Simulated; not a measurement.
## Single-point calculation of TaV

- system: TaV (Cmmm, 2 atoms in the cell)
- method: DFT PBE, scalar-relativistic, plane waves, PAW, no spin polarisation

The structure derives from a Materials Project entry. It belongs to a series of runs on one base structure; here: no spin polarisation. Figures and captions count atoms from 1; the log counts them from 0 in places.

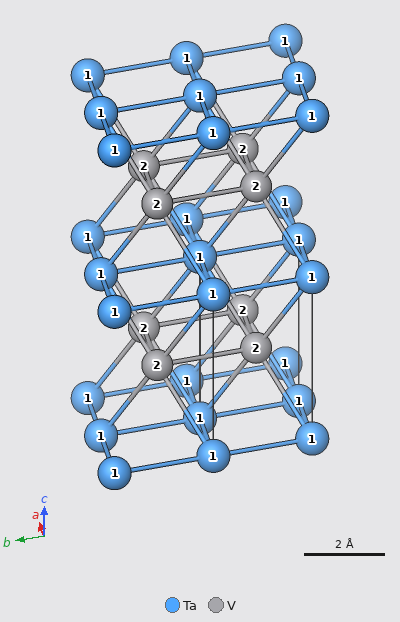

Figure 1. The structure (ball-and-stick view of the cell of the calculation, repeated 2 × 2 × 2, seen at an oblique angle; atoms are numbered from 1 in the order of the input). Near neighbours in the crystal (not all of them lie inside the picture): Ta has 4 Ta at 2.81 Å and 4 V at 2.70 Å; V has 4 Ta at 2.70 Å and 4 V at 2.81 Å.

### Input file
```yaml
crystal:
  lattice:
    - [1.6067, -2.307775, 0.0]
    - [1.6067, 2.307775, 0.0]
    - [0.0, 0.0, 4.341361]
  atoms:
    - { symbol: Ta, position: [0.0, 0.0, 0.0] }
    - { symbol: V, position: [0.5, 0.5, 0.5] }
basis:
  ecutwfc: 420
kpoints:
  mp_grid: { grid: [16, 16, 10] }
hamiltonian:
  xc: pbe
scf:
  occupations: { method: gaussian, width: 0.1 }
  lower_state_search: "off"
output:
  forces: true
  stress: true
  eigenvalues: true
```

Run on 1 thread of Arm Neoverse V2, 24 GiB of memory available, shared host.

Run as:
```bash
dft run input.yaml --threads 1 --pin off --max-ram 2560MiB --backend cpu --events-out ev --progress --plain --runs-dir out
```

### Output
```
Engine: dft, aarch64-unknown-linux-gnu
Pseudopotentials: kind: paw
Pseudopotential: Ta, paw, valence charge 13, recommended cutoff 420 eV (normal), Ta.paw
Pseudopotential: V, paw, valence charge 13, recommended cutoff 420 eV (normal), V.paw
Functional definition: PBE
  parameter kappa = 0.804
  parameter beta = 0.06672455060314922
  exchange = pbe_x(kappa = kappa, mu = beta*pi^2/3)
  correlation = pbe_c(beta = beta)
Crystal: 2 atoms, lattice volume = 32.195 Å³
Basis set: ecut = 420 eV, 633 PW (Γ), exchange–correlation on 40×40×60 points (8 copies of the dense FFT grid, shifted against one another)
Bands: 17, of which v1, the nominal top of the filled ones, is band 13 counted from 1 (12 counted from 0)
Symmetry: 8 space group operations
Space group: Cmmm (ITA 65), of the structure as read, at distance tolerance 3.2e-5 Å
k-points: 438 of 2560
Non-local potential: Ta, projectors of the file, l = 0: 3, l = 1: 2, l = 2: 2, l = 3: 1
Non-local potential: V, projectors of the file, l = 0: 3, l = 1: 2, l = 2: 3, l = 3: 1
PAW form: soft (Blöchl's): semilocal exchange-correlation on the pseudo side does not see the compensation charge
PAW one-centre angular grid: Ta, 590 points (default); XC on 64 Gauss nodes
PAW one-centre angular grid: V, 590 points (default); XC on 64 Gauss nodes
Initial density: superposition of atomic densities (neutral atoms: chi_scale 0, normalization atom), corrected by the library's trained network
Initial wavefunctions: pseudopotential atomic-orbital guess
Functional: x = pbe(κ = 0.804, μ = 0.2195149727645171), c = pbe(β = 0.06672455060314922)
SCF iter   1: F=—  HF=-12844.500108 eV  |F-HF|=—  |Δ(HF+E_count)|=         —  Δρ=3.46e-3  dr2=2.48e-3  ethr=1.77e-3  ⟨swp⟩=4.7  Hψ=31578  notcnv=0
preconditioner: auto → none  [metal: Δε(μ)=0.002 eV  Ē_g=3.843 eV  σ=0.100 eV  W_gap=0.01  n_scr=6 (ndim 8)  ℏωp=20.7 eV  f_vac=0.000  D(μ)=3.48/eV (n_scr^D=42)  sad-step TF]
SCF iter   2: F=—  HF=-12844.501007 eV  |F-HF|=—  |Δ(HF+E_count)|=   8.99e-4  Δρ=2.00e-3  dr2=1.77e-3  ethr=9.53e-6  ⟨swp⟩=1.8  Hψ=12642  notcnv=0
SCF iter   3: F=—  HF=-12844.500954 eV  |F-HF|=—  |Δ(HF+E_count)|=   5.28e-5  Δρ=8.81e-4  dr2=4.25e-4  ethr=6.82e-6  ⟨swp⟩=2.0  Hψ=9493  notcnv=0
SCF iter   4: F=—  HF=-12844.500872 eV  |F-HF|=—  |Δ(HF+E_count)|=   8.16e-5  Δρ=2.58e-4  dr2=8.26e-6  ethr=1.64e-6  ⟨swp⟩=2.2  Hψ=9265  notcnv=0
SCF iter   5: F=—  HF=-12844.500905 eV  |F-HF|=—  |Δ(HF+E_count)|=   3.27e-5  Δρ=9.15e-5  dr2=1.21e-6  ethr=3.18e-8  ⟨swp⟩=1.1  Hψ=7463  notcnv=0
SCF iter   6: F=-12844.500905 eV  HF=-12844.500905 eV  |F-HF|=2.44e-9  |Δ(HF+E_count)|=   1.41e-7  Δρ=1.62e-5  dr2=3.56e-8  ethr=3.85e-10  ⟨swp⟩=3.1  Hψ=28857  notcnv=0
SCF 1 converged in 6 iterations: F = -12844.500905 eV  dr2 = 3.56e-8
  greatest PAW one-centre occupation: 1.000 electrons in one spin orbital (limit 2), on the V atom at site 1 (counted from 0), in its partial waves of l = 0
SCF converged after 6 iterations
Free energy (F): -12844.500905 eV
Harris-Foulkes:  -12844.500905 eV  (|F-HF|=2.44e-9)
Internal energy: -12844.483571 eV  (E = F + TS)
E sigma→0 (E₀):  -12844.492238 eV
Entropy (-TS):   -0.017334 eV (-8.667 meV/atom)
Fermi energy:    17.287070 eV
--- Per-component energies (eV) ---
  E_band       = -255.978606
  E_kinetic    = 701.612027
  E_local      = -1502.132039  (includes V_loc(G=0)·N_el)
  E_nonlocal   = -30.405966
  E_hartree    = 627.242386
  E_xc         = -348.665214
  E_vxc        = -369.087354  (∫ρ·V_xc dr)
  E_paw        = -9509.266470  (= ΣΔE_a)
  E_vpaw       = -310.452563  (= ΣTr[D̂ρ^β])
  E_aug_tail   = 0.000428  (compensation charges beyond the density's cutoff)
  E_ewald      = -2782.868723
  E_smearing   = -0.017334  (= −TS)
  E_closure    = 0.000000  (closes the sum)
  Σ components = -12844.500905   (vs F -12844.500905, Δ=0.00e0)
--- Forces (eV/Å), atoms counted from 1 ---
  atom   1  Ta     0.00000000     0.00000000     0.00000000
  atom   2  V      0.00000000    -0.00000000     0.00000000
  max |Σ_I F_I| component: 6.61e-30 eV/Å
--- Stress (GPa, compression-positive) ---
       -0.197523       0.000000       0.000000
        0.000000      -0.940604       0.000000
        0.000000       0.000000      -0.231728
  P = ⅓ Tr σ = -0.4566 GPa (-4.566 kbar)
--- Band table (eV; the first three rows and the last of 438) ---
  k-point 0: bands = ["-49.6482", "-46.4221", "-20.3045", "-20.1332", "-20.0791", "-16.2006", "-15.7803", "-15.5897", "9.9500", "13.6195", "15.9691", "17.3601", "17.7725", "18.1312", "19.2693", "19.4093", "19.4983"]
  k-point 1: bands = ["-49.6480", "-46.4224", "-20.2995", "-20.1327", "-20.0791", "-16.2090", "-15.7815", "-15.5896", "10.0533", "13.6359", "16.0119", "17.4479", "17.7875", "18.0665", "18.9647", "19.2601", "19.6405"]
  k-point 2: bands = ["-49.6476", "-46.4230", "-20.2863", "-20.1313", "-20.0791", "-16.2313", "-15.7846", "-15.5896", "10.3500", "13.6564", "16.1374", "17.7033", "17.8150", "17.8841", "18.3323", "19.2365", "19.5093"]
  k-point 437: bands = ["-49.5207", "-46.3588", "-20.4471", "-20.2746", "-20.1858", "-16.7712", "-16.2583", "-16.0714", "14.0655", "14.9261", "15.6342", "16.0708", "17.8715", "18.3943", "18.4909", "19.7344", "20.2795"]
```

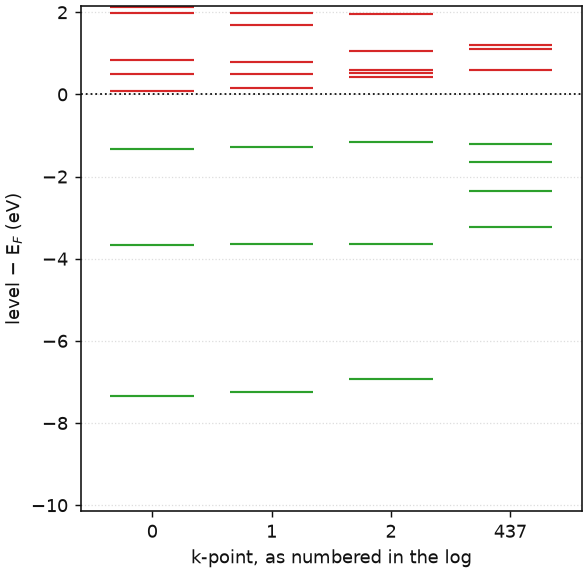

Figure 2. Kohn–Sham levels near the Fermi level (dotted) at the few k-points that the log prints; levels within 0.02 eV of each other stand side by side. The system is metallic on the full mesh.

### Summary

```csv
quantity,value
outcome,converged
space group (tolerance 0.01 Å),Cmmm (65)
electrons treated,26
free energy,−12844.5009 eV
Fermi energy,17.287 eV
gap on the k-point mesh,none (metallic)
pressure,−0.46 GPa
largest force (length of the vector),under 0.001 eV/Å
wall time,8.8 s
peak memory,0.48 GiB
```

The run has no spin polarisation, so a magnetic state may lie lower. Spin–orbit coupling is left out, which matters for Ta.
